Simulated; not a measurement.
# RbFeF4: magnetic states

The task, for RbFeF4: find which magnetic order is lowest.

Computed with an electronic-structure code (DFT PBE, scalar-relativistic, plane waves, PAW for the base; runs at other levels say so in their headings and inputs, unless a step's input says otherwise).

### Step 1. The structure to begin with

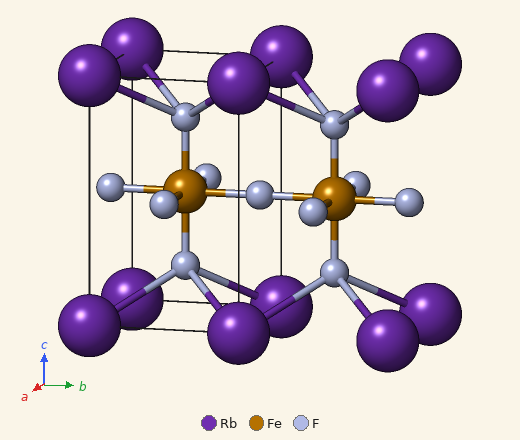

The starting structure, seen slightly off an axis (rubidium purple, iron orange, fluorine light blue). 1×2×1 cells are drawn. Atoms on the faces are drawn again on the opposite ones.

Coordinates:

```
Rb Fe F
1.0
     3.89406    0.00000    0.00000
     0.00000    3.89406    0.00000
     0.00000    0.00000    6.37808
Rb Fe F
1 1 4
Direct
  0.00000 0.00000 0.00000
  0.50000 0.50000 0.50000
  0.50000 0.50000 0.79595
  0.50000 0.50000 0.20405
  0.50000 0.00000 0.50000
  0.00000 0.50000 0.50000
```

Source of the structure: the Materials Project (structure only). It is taken as it stands there.

### Step 2. The base run, which the others are set against

Input file input.yaml:

```yaml
crystal:
  lattice:
    - [3.894064785, 0.0, 0.0]
    - [0.0, 3.894064785, 0.0]
    - [0.0, 0.0, 6.37808434]
  atoms:
    - { symbol: Rb, position: [0.0, 0.0, 0.0] }
    - { symbol: Fe, position: [0.5, 0.5, 0.5], spin: 4.24 }
    - { symbol: F, position: [0.5, 0.5, 0.79594812], spin: 0.16 }
    - { symbol: F, position: [0.5, 0.5, 0.20405188], spin: 0.16 }
    - { symbol: F, position: [0.5, 0.0, 0.5], spin: 0.2 }
    - { symbol: F, position: [0.0, 0.5, 0.5], spin: 0.2 }
basis:
  ecutwfc: 420
kpoints:
  mp_grid: { grid: [10, 10, 6] }
hamiltonian:
  xc: pbe
scf:
  occupations: { method: gaussian, width: 0.1 }
output:
  forces: true
  stress: true
  eigenvalues: true
  populations: true
magnetization:
  spin_polarized: true
```

Its results, from an earlier run: -1830.7627 eV/atom at zero smearing, pressure 3.66 GPa, largest force 0.218 eV/Å, no gap on the mesh, site moments Fe +3.86, F +0.15 (×2), F +0.18 (×2) μB, in 17 SCF cycles and 53 s.

### Step 3. Relaxing from the start: no spin polarisation

Input file input.yaml:

```yaml
crystal:
  lattice:
    - [3.894064785, 0.0, 0.0]
    - [0.0, 3.894064785, 0.0]
    - [0.0, 0.0, 6.37808434]
  atoms:
    - { symbol: Rb, position: [0.0, 0.0, 0.0] }
    - { symbol: Fe, position: [0.5, 0.5, 0.5] }
    - { symbol: F, position: [0.5, 0.5, 0.79594812] }
    - { symbol: F, position: [0.5, 0.5, 0.20405188] }
    - { symbol: F, position: [0.5, 0.0, 0.5] }
    - { symbol: F, position: [0.0, 0.5, 0.5] }
basis:
  ecutwfc: 420
kpoints:
  mp_grid: { grid: [10, 10, 6] }
hamiltonian:
  xc: pbe
scf:
  occupations: { method: gaussian, width: 0.1 }
  lower_state_search: "off"
output:
  forces: true
  stress: true
  eigenvalues: true
relax:
  adjacent_minimum: "off"
  f_tol: 0.01
  max_steps: 60
  cell: { stress_tol: 0.05 }
```

On the command line:

```console
$ dft run input.yaml --threads 1 --pin off --max-ram 2560MiB --backend cpu --events-out ev --progress --plain --runs-dir out
```

Output:

```text
Warning: RAYON_NUM_THREADS=1 ignored (pool sized by the plan → 1); use --threads N
Engine: dft, aarch64-unknown-linux-gnu
Pseudopotentials: kind: paw
Pseudopotential: Rb, paw, valence charge 9, recommended cutoff 420 eV (normal), Rb.paw
Pseudopotential: Fe, paw, valence charge 16, recommended cutoff 420 eV (normal), Fe.paw
Pseudopotential: F, paw, valence charge 7, recommended cutoff 420 eV (normal), F.paw
Functional definition: PBE
  parameter kappa = 0.804
  parameter beta = 0.06672455060314922
  exchange = pbe_x(kappa = kappa, mu = beta*pi^2/3)
  correlation = pbe_c(beta = beta)
Crystal: 6 atoms, lattice volume = 96.716 Å³
Basis set: ecut = 420 eV, 1893 PW (Γ), exchange–correlation on 54×54×90 points (8 copies of the dense FFT grid, shifted against one another)
Bands: 33, of which v1, the nominal top of the filled ones, is band 27 counted from 1 (26 counted from 0)
Symmetry: 16 space group operations
Space group: P4/mmm (ITA 123), of the structure as read, at distance tolerance 4.6e-5 Å
k-points: 84 of 600
Non-local potential: Rb, projectors of the file, l = 0: 3, l = 1: 2, l = 2: 2
Non-local potential: Fe, projectors of the file, l = 0: 3, l = 1: 2, l = 2: 3, l = 3: 1
Non-local potential: F, projectors of the file, l = 0: 2, l = 1: 2, l = 2: 1
PAW form: soft (Blöchl's): semilocal exchange-correlation on the pseudo side does not see the compensation charge
PAW one-centre angular grid: Rb, 110 points (default); XC on 64 Gauss nodes
PAW one-centre angular grid: Fe, 590 points (default); XC on 64 Gauss nodes
PAW one-centre angular grid: F, 110 points (default); XC on 64 Gauss nodes
Initial density: superposition of atomic densities (neutral atoms: chi_scale 0, normalization atom), corrected by the library's trained network
Initial wavefunctions: pseudopotential atomic-orbital guess
Functional: x = pbe(κ = 0.804, μ = 0.2195149727645171), c = pbe(β = 0.06672455060314922)
SCF iter   1: F=—  HF=-10983.131038 eV  |F-HF|=—  |Δ(HF+E_count)|=         —  Δρ=8.59e-3  dr2=2.36e-2  ethr=1.77e-3  ⟨swp⟩=6.3  Hψ=11900  notcnv=0
preconditioner: auto → LDOS  [metal: Δε(μ)=0.008 eV  Ē_g=13.778 eV  σ=0.100 eV  W_gap=0.04  n_scr=20 (ndim 8)  ℏωp=25.3 eV  f_vac=0.189  D(μ)=10.90/eV (n_scr^D=140)  β→1.0]
SCF iter   2: F=—  HF=-10983.130902 eV  |F-HF|=—  |Δ(HF+E_count)|=   1.36e-4  Δρ=5.45e-3  dr2=1.05e-2  ethr=4.45e-5  ⟨swp⟩=2.7  Hψ=5410  notcnv=0
SCF iter   3: F=—  HF=-10983.132136 eV  |F-HF|=—  |Δ(HF+E_count)|=   1.23e-3  Δρ=7.05e-3  dr2=1.57e-2  ethr=1.98e-5  ⟨swp⟩=1.7  Hψ=2946  notcnv=0
SCF iter   4: F=—  HF=-10983.129476 eV  |F-HF|=—  |Δ(HF+E_count)|=   2.66e-3  Δρ=2.22e-3  dr2=4.54e-3  ethr=1.98e-5  ⟨swp⟩=1.0  Hψ=2661  notcnv=0
SCF iter   5: F=—  HF=-10983.128941 eV  |F-HF|=—  |Δ(HF+E_count)|=   5.36e-4  Δρ=1.28e-3  dr2=1.43e-3  ethr=8.56e-6  ⟨swp⟩=1.9  Hψ=2757  notcnv=0
SCF iter   6: F=—  HF=-10983.128826 eV  |F-HF|=—  |Δ(HF+E_count)|=   1.14e-4  Δρ=7.69e-4  dr2=5.45e-4  ethr=2.71e-6  ⟨swp⟩=2.4  Hψ=3921  notcnv=0
SCF iter   7: F=—  HF=-10983.128779 eV  |F-HF|=—  |Δ(HF+E_count)|=   4.71e-5  Δρ=4.27e-4  dr2=2.02e-4  ethr=1.03e-6  ⟨swp⟩=1.5  Hψ=2746  notcnv=0
SCF iter   8: F=—  HF=-10983.128753 eV  |F-HF|=—  |Δ(HF+E_count)|=   2.61e-5  Δρ=1.95e-4  dr2=3.06e-5  ethr=3.81e-7  ⟨swp⟩=1.0  Hψ=2661  notcnv=0
SCF iter   9: F=—  HF=-10983.126992 eV  |F-HF|=—  |Δ(HF+E_count)|=   1.76e-3  Δρ=7.78e-5  dr2=2.65e-6  ethr=5.78e-8  ⟨swp⟩=2.0  Hψ=4938  notcnv=0
SCF iter  10: F=—  HF=-10983.126992 eV  |F-HF|=—  |Δ(HF+E_count)|=   1.40e-7  Δρ=3.69e-5  dr2=5.52e-7  ethr=4.99e-9  ⟨swp⟩=1.0  Hψ=2661  notcnv=0
SCF iter  11: F=-10983.126992 eV  HF=-10983.126992 eV  |F-HF|=4.86e-8  |Δ(HF+E_count)|=   3.35e-8  Δρ=1.11e-5  dr2=6.59e-8  ethr=1.89e-10  ⟨swp⟩=7.3  Hψ=12705  notcnv=0
SCF 1 converged in 11 iterations: F = -10983.126992 eV  dr2 = 6.59e-8
relax step   1: F+E_penalty+E_count = -10983.12699166 eV  Δ(F+E_penalty+E_count) = +0.000e0 eV  max|allowed force component| = 7.822e-1 eV/Å  Δτ_max = 0.0000 Å  P = -4.852 GPa  Ω = 96.716 Å³  (11 SCF iters, dr2 threshold 1.00e-7 eV, accepted)
[... from here on, the SCF cycles and remarks between the steps are left out ...]
relax step   2: F+E_penalty+E_count = -10983.23152523 eV  Δ(F+E_penalty+E_count) = -1.045e-1 eV  max|allowed force component| = 2.708e-1 eV/Å  Δτ_max = 0.0392 Å  P = -2.691 GPa  Ω = 94.810 Å³  energy of the carried Pulay correction = +6.252e-3 eV  (9 SCF iters, dr2 threshold 6.00e-7 eV, accepted)
relax step   3: F+E_penalty+E_count = -10983.27831952 eV  Δ(F+E_penalty+E_count) = -4.679e-2 eV  max|allowed force component| = 3.835e-2 eV/Å  Δτ_max = 0.0069 Å  P = +0.727 GPa  Ω = 90.720 Å³  energy of the carried Pulay correction = +2.011e-2 eV  (9 SCF iters, dr2 threshold 6.00e-7 eV, accepted)
relax step   4: F+E_penalty+E_count = -10983.27651356 eV  Δ(F+E_penalty+E_count) = +1.806e-3 eV  max|allowed force component| = 1.966e-2 eV/Å  Δτ_max = 0.0077 Å  P = -0.036 GPa  Ω = 91.827 Å³  energy of the carried Pulay correction = +1.630e-2 eV  (8 SCF iters, dr2 threshold 6.00e-7 eV, accepted)
relax step   5: F+E_penalty+E_count = -10983.27695471 eV  Δ(F+E_penalty+E_count) = -4.411e-4 eV  max|allowed force component| = 4.078e-4 eV/Å  Δτ_max = 0.0021 Å  P = -0.003 GPa  Ω = 91.712 Å³  energy of the carried Pulay correction = +1.669e-2 eV  (8 SCF iters, dr2 threshold 2.42e-8 eV, accepted)
relax step   6: F+E_penalty+E_count = -10983.26680200 eV  Δ(F+E_penalty+E_count) = +1.015e-2 eV  max|allowed force component| = 5.381e-5 eV/Å  Δτ_max = 0.0000 Å  P = -0.251 GPa  Ω = 91.712 Å³  stress off target by 3.37e-1 GPa  SCF on the basis re-selected at this cell (its energy is not comparable with the rows above)  (10 SCF iters)
relax step   7: F+E_penalty+E_count = -10983.26820286 eV  Δ(F+E_penalty+E_count) = -1.401e-3 eV  max|allowed force component| = 5.264e-3 eV/Å  Δτ_max = 0.0000 Å  P = +0.004 GPa  Ω = 91.399 Å³  energy of the carried Pulay correction = +1.082e-3 eV  (8 SCF iters, dr2 threshold 2.85e-7 eV, accepted)
relax step   8: F+E_penalty+E_count = -10983.26822352 eV  Δ(F+E_penalty+E_count) = -2.066e-5 eV  max|allowed force component| = 3.578e-5 eV/Å  Δτ_max = 0.0004 Å  P = -0.000 GPa  Ω = 91.396 Å³  energy of the carried Pulay correction = +1.087e-3 eV  (9 SCF iters, dr2 threshold 1.11e-8 eV, accepted)
relax step   9: F+E_penalty+E_count = -10983.26717554 eV  Δ(F+E_penalty+E_count) = +1.048e-3 eV  max|allowed force component| = 5.322e-5 eV/Å  Δτ_max = 0.0000 Å  P = -0.016 GPa  Ω = 91.396 Å³  stress off target by 1.94e-2 GPa  SCF on the basis re-selected at this cell (its energy is not comparable with the rows above)  (10 SCF iters)
basis re-selected at this cell: Δ(F+E_penalty+E_count) = +1.048e-3 eV, ΔP = -0.015 GPa vs the last step (what re-selecting the basis moved, of the pressure what is left beyond the Pulay correction that the steps carried, after the strain that the cell walked since its last selection, with what the two solves' SCF thresholds leave and, on support functions, any second-order correction that the steps lacked; it is no measure of the basis error at this ecutwfc). This SCF's stress stands 1.94e-2 GPa from its target on what of the cell is left free (relax.cell.stress_tol is 5.00e-2 GPa) and its largest allowed force component is 5.32e-5 eV/Å (relax.f_tol is 1.00e-2 eV/Å): within both
SCF converged after 10 iterations
Free energy (F): -10983.267176 eV
Harris-Foulkes:  -10983.267176 eV  (|F-HF|=2.55e-11)
Internal energy: -10983.221058 eV  (E = F + TS)
E sigma→0 (E₀):  -10983.244117 eV
Entropy (-TS):   -0.046117 eV (-7.686 meV/atom)
Fermi energy:    4.879644 eV
--- Per-component energies (eV) ---
  E_band       = -641.364113
  E_kinetic    = 1360.781143
  E_local      = -7391.964958  (includes V_loc(G=0)·N_el)
  E_nonlocal   = 687.052705
  E_hartree    = 2995.106752
  E_xc         = -565.425708
  E_vxc        = -694.778489  (∫ρ·V_xc dr)
  E_paw        = -4782.563646  (= ΣΔE_a)
  E_vpaw       = -592.676733  (= ΣTr[D̂ρ^β])
  E_aug_tail   = 0.009032  (compensation charges beyond the density's cutoff)
  E_ewald      = -3286.216377
  E_smearing   = -0.046117  (= −TS)
  E_closure    = -0.000000  (closes the sum)
  Σ components = -10983.267176   (vs F -10983.267176, Δ=0.00e0)
--- Forces (eV/Å), atoms counted from 1 ---
  atom   1  Rb     0.00000000    -0.00000000     0.00000000
  atom   2  Fe     0.00000000     0.00000000     0.00000000
  atom   3  F     -0.00000000     0.00000000     0.00005322
  atom   4  F      0.00000000     0.00000000    -0.00005322
  atom   5  F      0.00000000    -0.00000000     0.00000000
  atom   6  F      0.00000000     0.00000000     0.00000000
  max |Σ_I F_I| component: 2.52e-29 eV/Å
--- Stress (GPa, compression-positive) ---
       -0.019356       0.000000       0.000000
        0.000000      -0.019356       0.000000
        0.000000       0.000000      -0.008408
  P = ⅓ Tr σ = -0.0157 GPa (-0.157 kbar)
--- Band table (eV; the first three rows and the last of 84) ---
  k-point 0: bands = ["-82.6393", "-48.7011", "-48.7011", "-48.6939", "-20.5945", "-19.0307", "-18.3893", "-17.4455", "-17.2932", "-4.6361", "-4.3991", "-4.3991", "-1.3210", "-1.3210", "-0.8980", "-0.2686", "0.8828", "1.0101", "1.0101", "1.0377", "1.0377", "1.6821", "1.7171", "1.7171", "3.7154", "4.4693", "4.4693", "4.6663", "5.7786", "9.3928", "11.2460", "12.1571", "14.0228"]
[... 3 lines left out ...]
--- Relaxed structure (7 steps of the walk, 7 accepted, 2 SCFs on fresh bases) ---
  F+E_penalty+E_count = -10983.26717554 eV   max|allowed force component| = 5.322e-5 eV/Å   (the final SCF, on the basis selected at the relaxed cell)
  cell:  # Å, volume = 91.3963 Å³
    - [3.7656884930691246, -8.169236358017487e-35, 0.0]
    - [-8.169236358017487e-35, 3.7656884930691246, 0.0]
    - [0.0, 0.0, 6.4452544526030024]
  atoms:
    - { symbol: Rb, position: [1.836968656443114e-35, -1.5777644901965395e-36, -1.8132126445318708e-19] }
    - { symbol: Fe, position: [0.49999999999999994, 0.49999999999999994, 0.49999999999999994] }
    - { symbol: F, position: [0.49999999999999994, 0.49999999999999994, 0.7879032219741757] }
    - { symbol: F, position: [0.49999999999999994, 0.49999999999999994, 0.21209677802582413] }
    - { symbol: F, position: [0.49999999999999994, 1.6099637655066578e-37, 0.49999999999999994] }
    - { symbol: F, position: [-1.5294655772313396e-36, 0.49999999999999994, 0.49999999999999994] }
```

Wall time 2.1 min (1 thread of Arm Neoverse V2, shared host); peak memory 0.49 GiB.

The steps of the relaxation:

| step | energy from step 1 (eV/cell) | largest force component (eV/Å) | pressure (GPa) | volume (Å³) |
| --- | --- | --- | --- | --- |
| 1 | 0.0000 | 0.7822 | -4.85 | 96.72 |
| 2 | -0.1045 | 0.2708 | -2.69 | 94.81 |
| 3 | -0.1513 | 0.0384 | 0.73 | 90.72 |
| 4 | -0.1495 | 0.0197 | -0.04 | 91.83 |
| 5 | -0.1500 | 0.0004 | 0.00 | 91.71 |
| 6 | -0.1398 | 0.0001 | -0.25 | 91.71 |
| 7 | -0.1412 | 0.0053 | 0.00 | 91.40 |
| 8 | -0.1412 | 0.0000 | 0.00 | 91.40 |
| 9 | -0.1402 | 0.0001 | -0.02 | 91.40 |

Step 1 is the start. Steps 6, 9 each repeat the geometry before them on a plane-wave basis chosen anew, so the energy can jump there without any move. The walk judges its steps with a correction for the finite basis (Pulay term) that this column leaves out, so accepted steps can climb here and lower ones be refused.

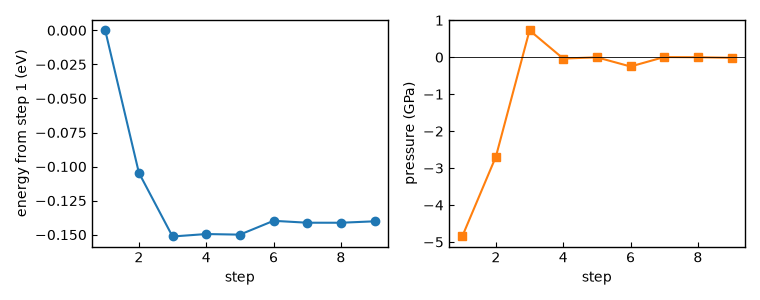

Energy and pressure along the relaxation.

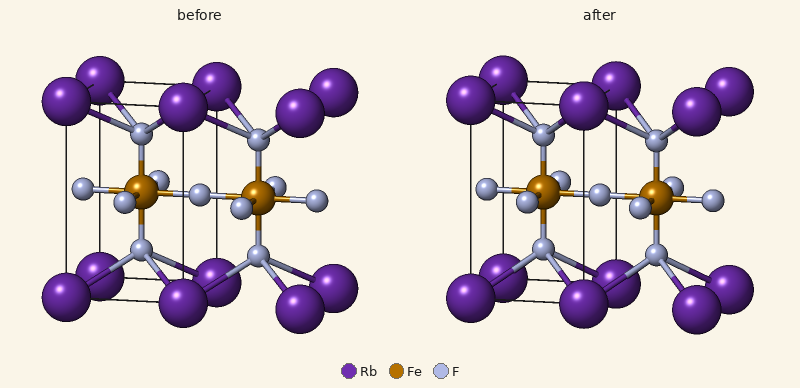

Before and after, at one scale.

|  | before | after | change |
| --- | --- | --- | --- |
| a (Å) | 3.894 | 3.766 | -3.3 % |
| b (Å) | 3.894 | 3.766 | -3.3 % |
| c (Å) | 6.378 | 6.445 | +1.1 % |
| volume (Å³/atom) | 16.12 | 15.23 | -5.5 % |
| shortest distance (Å) | 1.888 | 1.856 | -1.7 % |
| space group (0.01 Å) | P4/mmm | P4/mmm | same |

Forces and stress were held to the start's 16 operations: a distortion of lower symmetry was not tested.

Result: -1830.5407 eV/atom at zero smearing, volume 15.23 Å³/atom and no gap on the mesh.

(Continued in part 2 of 4.)
